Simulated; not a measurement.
Run report: Ti8O19, single-point calculation (part 2 of 2)

The same run, continued: Ti8O19 (slab, 27 atoms in the cell); DFT PBE+D3(BJ), scalar-relativistic, plane waves, PAW, no spin polarisation; cutoff 420 eV, 2×3×1 k-mesh, Gaussian smearing of 0.05 eV. The structure derives from an entry of the Crystallography Open Database. It belongs to a series of runs on one base structure; here: the whole at its places in the relaxed adsorbed structure.

**Output, continued**
```
  k-point 1: bands = ["-59.2800", "-59.2704", "-59.1570", "-59.1503", "-59.0643", "-58.9900", "-58.8380", "-58.8314", "-35.6383", "-35.6328", "-35.6278", "-35.6038", "-35.6020", "-35.5038", "-35.4989", "-35.4796", "-35.4635", "-35.4279", "-35.4147", "-35.4031", "-35.3997", "-35.3878", "-35.2797", "-35.2519", "-35.2038", "-35.1766", "-35.1506", "-35.1251", "-35.1134", "-35.0944", "-35.0508", "-35.0394", "-30.5807", "-23.7197", "-20.0345", "-19.8429", "-19.7280", "-19.5452", "-19.2222", "-19.1658", "-19.1576", "-19.0063", "-18.9426", "-18.9140", "-18.9043", "-18.7970", "-18.6744", "-18.5371", "-17.7779", "-17.7329", "-15.8528", "-11.1988", "-11.0256", "-10.7464", "-7.2237", "-7.0240", "-7.0069", "-6.9821", "-6.9467", "-6.8798", "-6.8001", "-6.6470", "-6.5202", "-6.4557", "-6.4400", "-6.4069", "-6.2934", "-6.1122", "-6.0389", "-5.9955", "-5.7585", "-5.7056", "-5.7027", "-5.4902", "-5.3682", "-5.2909", "-5.2522", "-5.1408", "-5.1129", "-5.0818", "-5.0096", "-4.9340", "-4.8901", "-4.5370", "-4.4917", "-4.4407", "-4.2745", "-4.2399", "-4.0860", "-4.0727", "-3.9964", "-3.8400", "-3.8302", "-3.7930", "-3.7315", "-3.7074", "-3.6331", "-3.5993", "-3.4525", "-3.3888", "-3.1485", "-2.9592", "-2.9179", "-2.9133", "-2.6312", "-2.4224", "-0.3942", "0.1201", "0.2325", "0.3005", "0.3647", "0.4586", "0.4831", "0.5676", "0.7223", "0.7861", "0.8342", "0.8693", "0.9053", "0.9451", "0.9724", "1.0776", "1.1112", "1.2298", "1.2641", "1.4539", "1.5768", "1.5969", "1.7507", "1.8537", "2.0032", "2.0750"]
  k-point 2: bands = ["-59.2802", "-59.2708", "-59.1586", "-59.1532", "-59.0614", "-58.9883", "-58.8375", "-58.8312", "-35.6575", "-35.6494", "-35.6372", "-35.6262", "-35.5626", "-35.5555", "-35.4822", "-35.4759", "-35.4607", "-35.4511", "-35.4105", "-35.4086", "-35.3902", "-35.3876", "-35.2729", "-35.2305", "-35.1919", "-35.1666", "-35.1307", "-35.1253", "-35.1129", "-35.1094", "-35.0360", "-35.0337", "-30.5809", "-23.7189", "-19.9708", "-19.8896", "-19.6066", "-19.5910", "-19.3577", "-19.2814", "-19.0287", "-19.0237", "-19.0017", "-18.9933", "-18.8143", "-18.7930", "-18.6009", "-18.5788", "-17.7403", "-17.7331", "-15.8567", "-11.1991", "-11.0197", "-10.7442", "-7.2610", "-7.2602", "-7.0817", "-7.0690", "-6.9508", "-6.8814", "-6.8202", "-6.7431", "-6.4172", "-6.4084", "-6.3050", "-6.2937", "-6.0145", "-6.0076", "-5.8595", "-5.8408", "-5.6467", "-5.5707", "-5.5383", "-5.3215", "-5.2677", "-5.2257", "-5.2073", "-5.1792", "-5.1367", "-5.1045", "-5.0515", "-4.9997", "-4.9714", "-4.7089", "-4.6149", "-4.5924", "-4.5053", "-4.4594", "-4.3618", "-4.3018", "-4.2088", "-3.9774", "-3.9276", "-3.7030", "-3.6665", "-3.5425", "-3.5406", "-3.4128", "-3.3989", "-3.2375", "-3.2175", "-2.8483", "-2.8402", "-2.6811", "-2.6754", "-2.3971", "0.0939", "0.1048", "0.3162", "0.3286", "0.3754", "0.3952", "0.4685", "0.4847", "0.5037", "0.5329", "0.6228", "0.6773", "0.8363", "0.8704", "0.9313", "0.9579", "1.0146", "1.0161", "1.1635", "1.1960", "1.4415", "1.4448", "1.5930", "1.6531", "1.7306", "1.7710"]
  k-point 3: bands = ["-59.2799", "-59.2705", "-59.1571", "-59.1502", "-59.0643", "-58.9900", "-58.8379", "-58.8315", "-35.6398", "-35.6349", "-35.6247", "-35.5902", "-35.5622", "-35.5545", "-35.4761", "-35.4713", "-35.4603", "-35.4553", "-35.4251", "-35.4065", "-35.3966", "-35.3850", "-35.2776", "-35.2499", "-35.2071", "-35.1793", "-35.1294", "-35.1235", "-35.1199", "-35.1136", "-35.0502", "-35.0385", "-30.5807", "-23.7196", "-19.9040", "-19.7323", "-19.5754", "-19.5056", "-19.4323", "-19.3304", "-19.0326", "-19.0260", "-18.9983", "-18.9893", "-18.9060", "-18.8284", "-18.6589", "-18.6034", "-17.7697", "-17.7448", "-15.8531", "-11.1983", "-11.0256", "-10.7461", "-7.2768", "-7.2671", "-7.1715", "-7.1082", "-6.9788", "-6.8844", "-6.8013", "-6.7157", "-6.4012", "-6.2574", "-6.2301", "-6.1629", "-6.0589", "-6.0140", "-5.8707", "-5.7943", "-5.6576", "-5.6360", "-5.4934", "-5.3940", "-5.3218", "-5.2585", "-5.2155", "-5.1779", "-5.1247", "-5.0719", "-5.0573", "-5.0037", "-4.9582", "-4.7305", "-4.6716", "-4.6168", "-4.4757", "-4.3900", "-4.2705", "-4.2249", "-4.1018", "-4.0344", "-3.9769", "-3.8035", "-3.6844", "-3.5245", "-3.4926", "-3.4456", "-3.3507", "-3.2469", "-3.2189", "-2.9493", "-2.8379", "-2.6770", "-2.6456", "-2.4255", "0.0651", "0.0759", "0.2139", "0.3175", "0.3663", "0.4210", "0.4954", "0.5011", "0.5340", "0.6000", "0.6355", "0.7058", "0.7734", "0.8622", "0.9095", "0.9523", "1.0169", "1.0334", "1.1796", "1.1945", "1.3727", "1.4150", "1.5216", "1.6237", "1.7707", "1.8364"]
```

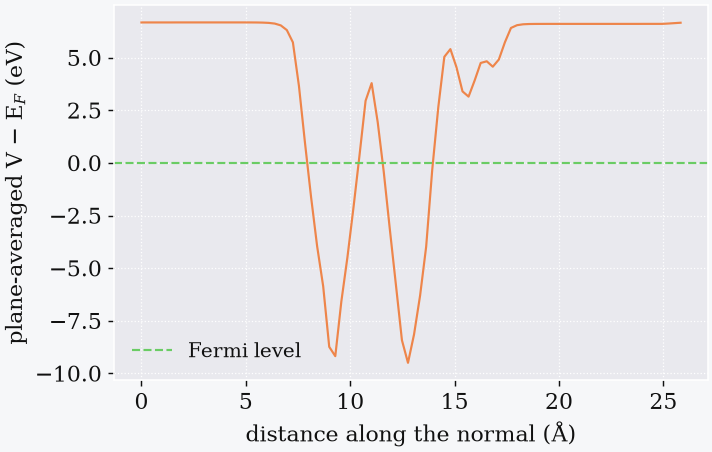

Plane average of the electrostatic potential energy of an electron across the cell, from the Fermi level. The vacuum level lies 6.61 eV above the Fermi level on the upper side and 6.68 eV on the lower.

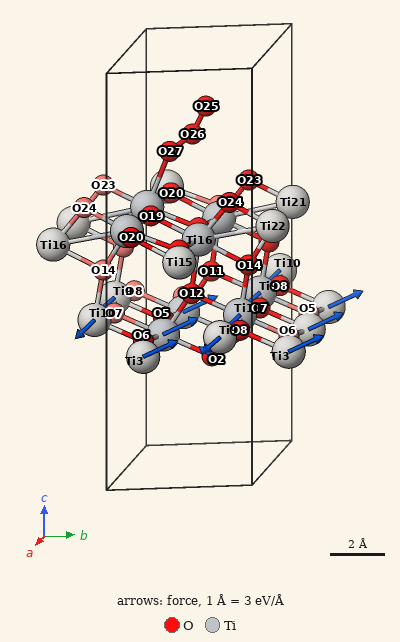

Forces on the atoms as blue arrows (ball-and-stick view of the cell of the calculation, with the vacuum cut short, seen slightly off an axis; neighbours outside the cell are drawn fainter; atoms are numbered from 1 in the order of the input); the smallest are left out. The largest act on Ti4 (4.57 eV/Å); Ti3 (4.51 eV/Å); Ti10 (3.25 eV/Å); Ti9 (2.92 eV/Å), among others. The geometry is not a stationary point of this energy.

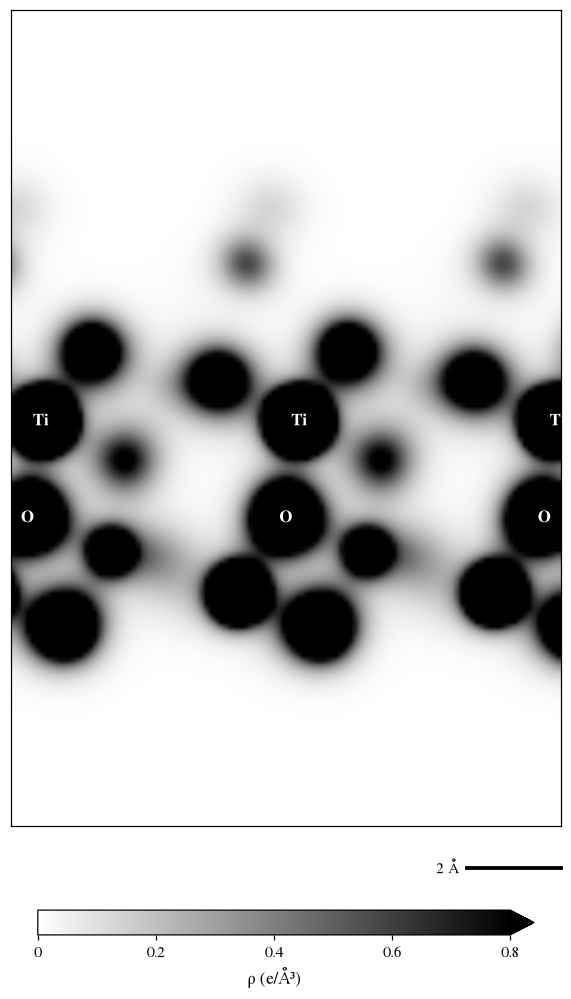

Valence charge density (pseudo) on the (100) plane of the calculation cell, a cut from vacuum to vacuum. The section cuts through O and Ti sites. The density dies away to nearly zero in the vacuum. The fields are those of the smooth PAW valence density.

This output came from the following input.

**The input**
```yaml
crystal:
  lattice:
    - [7.5747420773, 0.0, 0.0]
    - [-1.8936855193, 5.1466543491, 0.0]
    - [0.0, 0.0, 26.1153571424]
  atoms:
    - { symbol: O, position: [0.1576574046, 0.6306296184, 0.3063331646] }
    - { symbol: O, position: [0.6576574046, 0.6306296184, 0.3063331646] }
    - { symbol: Ti, position: [0.0676917461, 0.2707669845, 0.3343963446] }
    - { symbol: Ti, position: [0.5676917461, 0.2707669845, 0.3343963446] }
    - { symbol: O, position: [0.2995803411, 0.1983213645, 0.3400458739] }
    - { symbol: O, position: [0.7995803411, 0.1983213645, 0.3400458739] }
    - { symbol: O, position: [0.4777260877, 0.9109043507, 0.3624595246] }
    - { symbol: O, position: [0.9777260877, 0.9109043507, 0.3624595246] }
    - { symbol: Ti, position: [0.2096146827, 0.8384587307, 0.3681090538] }
    - { symbol: Ti, position: [0.7096146827, 0.8384587307, 0.3681090538] }
    - { symbol: O, position: [0.1196490242, 0.4785960968, 0.3961722338] }
    - { symbol: O, position: [0.6196490242, 0.4785960968, 0.3961722338] }
    - { symbol: O, position: [0.2245920947, 0.9037958562, 0.4425720052] }
    - { symbol: O, position: [0.7267792652, 0.9023225037, 0.441713463] }
    - { symbol: Ti, position: [0.1346614824, 0.5373424571, 0.4747848657] }
    - { symbol: Ti, position: [0.6336313262, 0.5336717027, 0.4756192918] }
    - { symbol: O, position: [0.3643334472, 0.4584594245, 0.4758606394] }
    - { symbol: O, position: [0.8655538375, 0.4610254069, 0.4759655397] }
    - { symbol: O, position: [0.5470612767, 0.1806823087, 0.5072498198] }
    - { symbol: O, position: [0.043818272, 0.1812051427, 0.5080600751] }
    - { symbol: Ti, position: [0.2686325951, 0.0791831516, 0.5027963187] }
    - { symbol: Ti, position: [0.7699467226, 0.0777736143, 0.5002301443] }
    - { symbol: O, position: [0.1908564222, 0.7562186132, 0.5321351823] }
    - { symbol: O, position: [0.6888014237, 0.7605574547, 0.5317135831] }
    - { symbol: O, position: [0.2780787625, 0.4848684039, 0.6478823923] }
    - { symbol: O, position: [0.2344683947, 0.3808659792, 0.6049010608] }
    - { symbol: O, position: [0.3388776673, 0.2523624153, 0.5873492715] }
basis:
  ecutwfc: 420
kpoints:
  mp_grid: { grid: [2, 3, 1] }
hamiltonian:
  xc: pbe
  dispersion: d3bj
scf:
  occupations: { method: gaussian, width: 0.05 }
output:
  forces: true
  eigenvalues: true
  write_density: true
  volumetric_format: npy
efield:
  axis: 3
  dipole_correction: true
  ramp_width: 0.04
```

Launched with:
```bash
dft run input.yaml --threads 8 --pin off --max-ram 20480MiB --backend cpu --events-out ev --progress --plain --runs-dir out
```

**Summary**

```json
{"quantity": "outcome", "value": "converged"}
{"quantity": "electrons treated", "value": "210"}
{"quantity": "free energy", "value": "−30803.7922 eV"}
{"quantity": "vacuum level above the Fermi level, top face", "value": "6.61 eV"}
{"quantity": "vacuum level above the Fermi level, bottom face", "value": "6.68 eV"}
{"quantity": "Fermi energy", "value": "−2.502 eV"}
{"quantity": "gap on the k-point mesh", "value": "0.13 eV"}
{"quantity": "vacuum level above the Fermi level (upper face)", "value": "6.61 eV"}
{"quantity": "largest force (length of the vector)", "value": "4.568 eV/Å"}
{"quantity": "hardware", "value": "8 threads of Arm Neoverse V2, 24 GiB of memory available, shared host"}
{"quantity": "wall time", "value": "11 s (CPU time 84 s)"}
{"quantity": "peak memory", "value": "2.3 GiB"}
```
